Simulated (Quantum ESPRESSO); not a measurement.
# ZrS2 (P-3m1): phonons by level of theory, part 9 of 9

Aim: how far do the phonons of ZrS2 (P-3m1) hang on the functional and the potentials?

Quantum ESPRESSO 7.5; DFT LDA, scalar-relativistic, plane waves, PseudoDojo norm-conserving pseudopotentials.

So far. Step 37 (Linear response at Γ, vdW-DF-cx, GBRV ultrasoft): The acoustic modes at Γ come out as far as 4.4 cm⁻¹ from zero, where they should vanish, a small numerical error; the Born charges miss their sum rule by 0.064 e, too much: mesh or cutoff is short for the field response. Step 38 (Zone-centre analysis, vdW-DF-cx, GBRV ultrasoft): With vdW-DF-cx and GBRV ultrasoft the highest optical mode lies at 324 cm⁻¹, -0.7 % from the first level, in a cell 4.6 % larger.

### Step 42. Self-consistent run for the response, LDA, JTH PAW

Level of this step: DFT LDA, scalar-relativistic, plane waves, JTH PAW pseudopotentials (Quantum ESPRESSO).

Contents of scf.in:

```
&control
   calculation = 'scf'
   prefix = 'x'
   outdir = './tmp'
   pseudo_dir = './pseudo'
   tprnfor = .true.
   tstress = .true.
/
&system
   ibrav = 0
   nat = 3
   ntyp = 2
   ecutwfc = 40.0
   ecutrho = 200.0
   occupations = 'fixed'
   nbnd = 14
/
&electrons
   conv_thr = 1.0d-12
   mixing_beta = 0.7
   electron_maxstep = 100
/
ATOMIC_SPECIES
 Zr     91.2240  Zr.upf
 S      32.0600  S.upf
CELL_PARAMETERS angstrom
     3.593624358    0.000000000    0.000000000
    -1.796812178    3.112169987    0.000000000
     0.000000000    0.000000000    5.649366534
ATOMIC_POSITIONS crystal
 Zr     0.000000000   0.000000000   0.000000000
 S      0.666666667   0.333333333   0.742979546
 S      0.333333333   0.666666667   0.257020454
K_POINTS automatic
 9 9 4 0 0 0
```

Launch:

```bash
OMP_NUM_THREADS=1 mpirun -n 8 pw.x -nk 8 -in scf.in > scf.out
```

Log:

```text
[banners, grids, parts of the stress and lines that vanish by symmetry left out]
[banner, memory and clock lines left out]
Program PWSCF v.7.5

[...]
kinetic-energy cutoff     =      40.0000  Ry
     charge density cutoff     =     200.0000  Ry
     scf convergence threshold =      1.0E-12
[...]
Exchange-correlation= SLA PW NOGX NOGC
                           (   1   4   0   0   0   0   0)
[...]
12 Sym. Ops., with inversion, found
[...]
number of k points=    43
[...]
End of self-consistent calculation
[...]
highest occupied, lowest unoccupied level (ev):     8.1057    8.6113
!    total energy              =    -427.26100455 Ry
[...]
convergence has been achieved in  15 iterations
[...]
atom    1 type  1   force =    -0.00000000    0.00000000    0.00000000
     atom    2 type  2   force =     0.00000000    0.00000000    0.00012439
     atom    3 type  2   force =     0.00000000   -0.00000000   -0.00012439
     Total force =     0.000176     Total SCF correction =     0.000001
[...]
total   stress  (Ry/bohr**3)                   (kbar)     P=       -0.34
[...]
XML data file, charge density, pseudopotentials, collected wavefunctions
```

The job ended after 6.2 s (8 MPI ranks of Arm Neoverse V1, shared host; 48 s of CPU time).

Read from the output:

* pressure: -0.03367 GPa
* gap on the k-mesh: 0.5056 eV

### Step 43. Zone-centre response, LDA, JTH PAW

It starts from a fresh copy of the ground state of step 42.

Contents of ph.in:

```
phonons
&inputph
   prefix = 'x'
   outdir = './tmp'
   fildyn = 'g.dyn'
   tr2_ph = 1.0d-18
   epsil = .true.
/
0.000000000000 0.000000000000 0.000000000000
```

Launch:

```bash
OMP_NUM_THREADS=1 mpirun -n 8 ph.x -nk 8 -in ph.in > ph.out
```

Log:

```text
[banners, grids, parts of the stress and lines that vanish by symmetry left out]
[banner, memory and clock lines left out]
Program PHONON v.7.5

[...]
Exchange-correlation= PW
                           (   1   4   0   0   0   0   0)
[...]
kinetic-energy cut-off    =      40.0000  Ry
     charge density cut-off    =     200.0000  Ry
     convergence threshold     =      1.0E-18
[...]
Exchange-correlation= PW
                           (   1   4   0   0   0   0   0)
[...]
q = (   0.0000000   0.0000000   0.0000000 )
     13 Sym.Ops. (with q -> -q+G )
     G cutoff =  233.6326  (  20341 G-vectors)     FFT grid: ( 32, 32, 50)
     G cutoff =  186.9060  (  14533 G-vectors)  smooth grid: ( 27, 27, 45)
     number of k points=    43
[...]
Mode symmetry, D_3d (-3m)  point group:
[...]
Dielectric constant
[...]
End of electric fields calculation
          Dielectric constant in cartesian axis
[...]
atom    2  S     Mean Z*:       -2.79544
[...]
atom    3  S     Mean Z*:       -2.79544
[...]
q = (    0.000000000   0.000000000   0.000000000 )
[...]
freq (    1) =      -0.021423 [THz] =      -0.714589 [cm-1]
     freq (    2) =      -0.021423 [THz] =      -0.714589 [cm-1]
     freq (    3) =      -0.002440 [THz] =      -0.081386 [cm-1]
     freq (    4) =       4.934723 [THz] =     164.604642 [cm-1]
     freq (    5) =       4.934723 [THz] =     164.604642 [cm-1]
     freq (    6) =       7.657154 [THz] =     255.415181 [cm-1]
     freq (    7) =       7.657154 [THz] =     255.415181 [cm-1]
     freq (    8) =       9.643282 [THz] =     321.665253 [cm-1]
     freq (    9) =       9.800121 [THz] =     326.896859 [cm-1]
[...]
Mode symmetry, D_3d (-3m)  point group:
     freq (   1-   2) =         -0.7  [cm-1]   --> E_u  L_3'       I
     freq (   3-   3) =         -0.1  [cm-1]   --> A_2u L_2'       I
     freq (   4-   5) =        164.6  [cm-1]   --> E_u  L_3'       I
     freq (   6-   7) =        255.4  [cm-1]   --> E_g  L_3        R
     freq (   8-   8) =        321.7  [cm-1]   --> A_1g L_1        R
     freq (   9-   9) =        326.9  [cm-1]   --> A_2u L_2'       I
```

It took 2.5 min on 8 MPI ranks.

This step gave:

* miss of the charge sum rule: 0.08887 e
* largest acoustic frequency at the zone centre before the sum rule: -0.71 cm⁻¹
* highest optical zone-centre mode (no LO-TO term): 326.9 cm⁻¹
* lowest optical zone-centre mode: 164.6 cm⁻¹
* mean high-frequency dielectric constant: 11.87
* largest Born charge in size (third of the trace): 5.570 e

Born charge (rows field, columns displacement), before the sum rule (e), principal values of the symmetric part by kind of site:

| atom | atoms with these values | low | middle | high | mean |
| --- | --- | --- | --- | --- | --- |
| Zr1 | 1 | 2.26 | 7.23 | 7.23 | 5.57 |
| S2 | 2 | -3.66 | -3.66 | -1.13 | -2.82 |

In full for S2:

```
-3.66  0.00  0.00
 0.00 -3.66  0.00
 0.00  0.00 -1.13
```

The acoustic modes at Γ come out as far as 0.7 cm⁻¹ from zero, where they should vanish, a small numerical error; the Born charges miss their sum rule by 0.089 e, too much: mesh or cutoff is short for the field response.

### Step 44. Zone-centre analysis, LDA, JTH PAW

Contents of dynmat.in:

```
&input
   fildyn = 'g.dyn'
   asr = 'crystal'
   fileig = 'dynmat.eig'
   lperm = .true.
/
```

Launch:

```bash
dynmat.x -in dynmat.in > dynmat.out
```

Log:

```text
[banners, grids, parts of the stress and lines that vanish by symmetry left out]
[banner, memory and clock lines left out]
Program DYNMAT v.7.5

     Reading Dynamical Matrix from file g.dyn
     ...Force constants read
     ...epsilon and Z* read
     Acoustic Sum Rule: || Z*(ASR) - Z*(orig)|| =    7.295282E-02
     Acoustic Sum Rule: ||dyn(ASR) - dyn(orig)||=    8.411820E-06
     A direction for q was not specified:TO-LO splitting will be absent

     Polarizability (A^3 units)
     multiply by 0.216291 for Clausius-Mossotti correction
        65.463849   -0.000000    0.000000
        -0.000000   65.463848    0.000000
[...]
IR activities are in (D/A)^2/amu units

# mode   [cm-1]    [THz]      IR
    1     -0.00   -0.0000    0.0000
    2     -0.00   -0.0000    0.0000
[...]
8    321.67    9.6433    0.0000
    9    326.90    9.8001    3.1311

Electronic dielectric permittivity tensor (relative, adimensional)
[...]
... with zone-center polar mode contributions
[...]
-0.000000   54.212720    0.000000
        -0.000000    0.000000    8.559444

[end of the log left out, with the tail of the file of modes that dynmat.x writes under the same name]
```

Elapsed: 0.46 s, on 1 thread.

Read from the output:

| Property | Result |
| --- | --- |
| mean static dielectric constant | 38.99 |

Unit eigenvectors of the mass-weighted matrix after the sum rule; no LO-TO term. The modes at Γ (shares of kinetic energy by element, %):

| mode | frequency (cm⁻¹) | symmetry | Zr % | S % |
| --- | --- | --- | --- | --- |
| 1 | 0.0 | acoustic | 59 | 41 |
| 2 | 0.0 | acoustic | 59 | 41 |
| 3 | 0.0 | acoustic | 59 | 41 |
| 4 | 164.6 | Eu | 41 | 59 |
| 5 | 164.6 | Eu | 41 | 59 |
| 6 | 255.4 | Eg | 0 | 100 |
| 7 | 255.4 | Eg | 0 | 100 |
| 8 | 321.7 | A1g | 0 | 100 |
| 9 | 326.9 | A2u | 41 | 59 |

With LDA and JTH PAW the highest optical mode lies at 327 cm⁻¹, +0.2 % from the first level, in a cell 0.2 % smaller.

### Step 45. All levels side by side

Crystal sum rule. Levels:

| functional | potentials | ecutwfc (Ry) | k mesh | volume (Å³/atom) | pressure (GPa) | gap (eV) | optical mode 1 (cm⁻¹) | optical mode 2 (cm⁻¹) | optical mode 3 (cm⁻¹) | optical mode 4 (cm⁻¹) | optical mode 5 (cm⁻¹) | optical mode 6 (cm⁻¹) | mean ε∞ | CPU time (s) |
| --- | --- | --- | --- | --- | --- | --- | --- | --- | --- | --- | --- | --- | --- | --- |
| LDA | PseudoDojo norm-conserving | 70 | 9x9x4 | 21.1 | 0 | 0.507 | 163.8 | 163.8 | 255.4 | 255.4 | 321 | 326.1 | 11.85 | 2251 |
| PBEsol | PseudoDojo norm-conserving | 66 | 9x9x4 | 22.36 | 0.01 | 0.803 | 157.6 | 157.6 | 250.2 | 250.2 | 312.7 | 323.2 | 10.41 | 2221 |
| PBE | PseudoDojo norm-conserving | 66 | 9x9x4 | 26.02 | 0.02 | 1.146 | 144.9 | 144.9 | 242.9 | 242.9 | 304.2 | 318.6 | 7.994 | 3129 |
| PBE+D3(BJ) | GBRV ultrasoft | 40 | 9x9x4 | 21.79 | 0.01 | 0.697 | 156.5 | 156.5 | 250.6 | 250.6 | 321.6 | 323.6 | 10.46 | 1560 |
| Wu-Cohen GGA | GBRV ultrasoft | 40 | 9x9x4 | 22.35 | 0 | 0.798 | 157.1 | 157.1 | 249.7 | 249.7 | 311.9 | 322.4 | 10.43 | 1549 |
| vdW-DF-cx | GBRV ultrasoft | 40 | 9x9x4 | 22.06 | 0 | 0.742 | 156.8 | 156.8 | 249.9 | 249.9 | 317 | 323.8 | 10.51 | 2202 |
| LDA | JTH PAW | 40 | 9x9x4 | 21.06 | -0.03 | 0.506 | 164.6 | 164.6 | 255.4 | 255.4 | 321.7 | 326.9 | 11.87 | 1267 |

### Step 46. Results

* space group after relaxation: P-3m1
* volume per atom: 21.1 Å³
* gap on the k-mesh: 0.507 eV
* highest optical zone-centre mode (no LO-TO term): 326.1 cm⁻¹
* lowest optical zone-centre mode: 163.8 cm⁻¹
* highest mode moved by the LO-TO term (probably not converged in the k mesh): 346.7 cm⁻¹
* mean high-frequency dielectric constant (probably not converged in the k mesh): 11.9
* largest Born charge in size (third of the trace) (probably not converged in the k mesh): 5.57 e
* mean static dielectric constant (probably not converged in the k mesh): 39.2
* imaginary optical modes at the zone centre, first level (no q mesh in this session): none
* highest listed optical mode, LDA with PseudoDojo NC: 326.1 cm⁻¹
* highest listed optical mode, PBEsol with PseudoDojo NC: 323.2 cm⁻¹
* highest listed optical mode, PBE with PseudoDojo NC: 318.6 cm⁻¹
* highest listed optical mode, PBE+D3(BJ) with GBRV ultrasoft: 323.6 cm⁻¹
* highest listed optical mode, Wu-Cohen GGA with GBRV ultrasoft: 322.4 cm⁻¹
* highest listed optical mode, vdW-DF-cx with GBRV ultrasoft: 323.8 cm⁻¹
* highest listed optical mode, LDA with JTH PAW: 326.9 cm⁻¹

What this shows: Counted from their means, the levels span 22.2 % in volume and 2.6 % in the highest listed mode. ε∞ runs from 7.994 to 11.87 over the levels. At the LDA level the optical modes of ZrS2 (P-3m1) at the zone centre (no LO-TO term) run from 164 to 326 cm⁻¹. Along the directions run, the highest mode that the macroscopic field moves lies at 347 cm⁻¹. Lattice motion raises the mean dielectric constant from 11.85 to 39.24. The Born charges miss their sum rule by 0.085 e, a sign that the k mesh or the cutoff is short for the field response. ε∞, the Born charges and what follows from them are probably not converged in the k mesh. Of the 6 optical modes, 3 are infrared active alone and 3 are Raman active alone; inversion symmetry keeps the two sets apart. These are harmonic frequencies at zero temperature: anharmonic shifts and linewidths and thermal expansion are left out. The structure comes from a database and need not be the phase that is stable at ambient conditions.

Calculation against experiment:

| quantity | measured | LDA PseudoDojo norm-conserving, Quantum ESPRESSO | PBEsol PseudoDojo norm-conserving, Quantum ESPRESSO | PBE PseudoDojo norm-conserving, Quantum ESPRESSO | PBE D3(BJ) GBRV ultrasoft, Quantum ESPRESSO | Wu-Cohen GBRV ultrasoft, Quantum ESPRESSO | vdW-DF-cx GBRV ultrasoft, Quantum ESPRESSO | LDA JTH, Quantum ESPRESSO |
| --- | --- | --- | --- | --- | --- | --- | --- | --- |
| lattice constant a (Å) | 3.663 | 3.596 (-1.8 %) | 3.627 (-1.0 %) | 3.685 (+0.6 %) | 3.633 (-0.8 %) | 3.632 (-0.9 %) | 3.633 (-0.8 %) | 3.594 (-1.9 %) |
| lattice constant c (Å) | 5.821 | 5.653 (-2.9 %) | 5.886 (+1.1 %) | 6.637 (+14.0 %) | 5.717 (-1.8 %) | 5.870 (+0.9 %) | 5.791 (-0.5 %) | 5.649 (-2.9 %) |
| band gap (gap on the k-mesh) (eV) | 1.68 | 0.51 (-1.17 eV) | 0.76 (-0.92 eV) | 1.12 (-0.56 eV) | 0.66 (-1.02 eV) | 0.75 (-0.93 eV) | 0.70 (-0.98 eV) | 0.46 (-1.22 eV) |
| Raman mode, Eg in-plane (cm⁻¹) | 248.8 | - | 250 (+0.6 %) | 243 (-2.4 %) | - | 250 (+0.4 %) | 250 (+0.4 %) | 255 (+2.7 %) |
| Raman mode, A1g out-of-plane (cm⁻¹) | 332.7 | - | 313 (-6.0 %) | 304 (-8.6 %) | - | 312 (-6.3 %) | 317 (-4.7 %) | 322 (-3.3 %) |

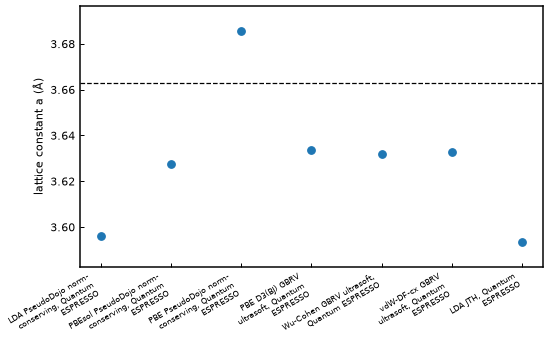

The lattice constant a by level; the dashed line is the measured value.

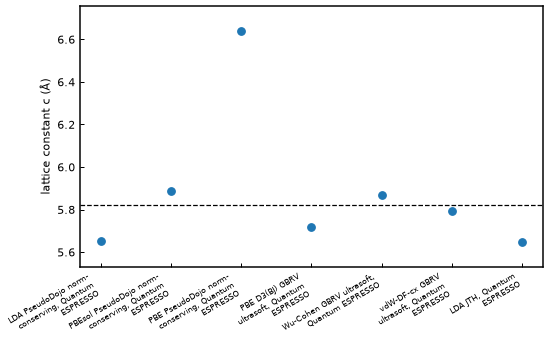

The lattice constant c by level; the dashed line is the measured value.

Measured values from arxiv:2212.01429 (2022), arxiv:2210.12074 (2022) and pmc:11193816 (2024).

How well it matches: The lattice constant a is off by -1.8 % at LDA PseudoDojo norm-conserving, Quantum ESPRESSO: a clear miss. Of the levels listed, nearest comes PBE PseudoDojo norm-conserving, Quantum ESPRESSO (+0.6 %). The lattice constant c is off by -2.9 % at LDA PseudoDojo norm-conserving, Quantum ESPRESSO: a clear miss. Of the levels listed, nearest comes vdW-DF-cx GBRV ultrasoft, Quantum ESPRESSO (-0.5 %). The band gap is off by -1.17 eV at LDA PseudoDojo norm-conserving, Quantum ESPRESSO. Of the levels listed, nearest comes PBE PseudoDojo norm-conserving, Quantum ESPRESSO (-0.56 eV). Local and semilocal functionals usually give gaps below the measured ones. The computed gap is read on a k-mesh, which can miss the band edges. Zero-point and thermal motion shift the measured gap. For the Raman mode, of the levels listed nearest comes Wu-Cohen GBRV ultrasoft, Quantum ESPRESSO (+0.4 %, good agreement) and farthest LDA JTH, Quantum ESPRESSO (+2.7 %, good agreement). For the Raman mode, of the levels listed nearest comes LDA JTH, Quantum ESPRESSO (-3.3 %, fair agreement) and farthest PBE PseudoDojo norm-conserving, Quantum ESPRESSO (-8.6 %, a clear miss). The grades are ours: good and fair within 0.7 and 1.5 % for the lattice constant a, 0.8 and 2 % for the lattice constant c and 3 and 7 % for the Raman mode. For lattice constants and Raman mode the calculation has a static lattice, without zero-point motion or thermal expansion. Limits of convergence are named above.

[Host names and launcher messages were left out of these logs when they were recorded.]

[Logs are printed without paths, hosts, clocks, repeated set-up lines and the standing remarks that a program may print on its own settings, such as how far it seeks lower states.]

[Hosts, paths, dates, database ids (printed as entryN), source tags and the programs' standing remarks are cut or masked in the printed files.]
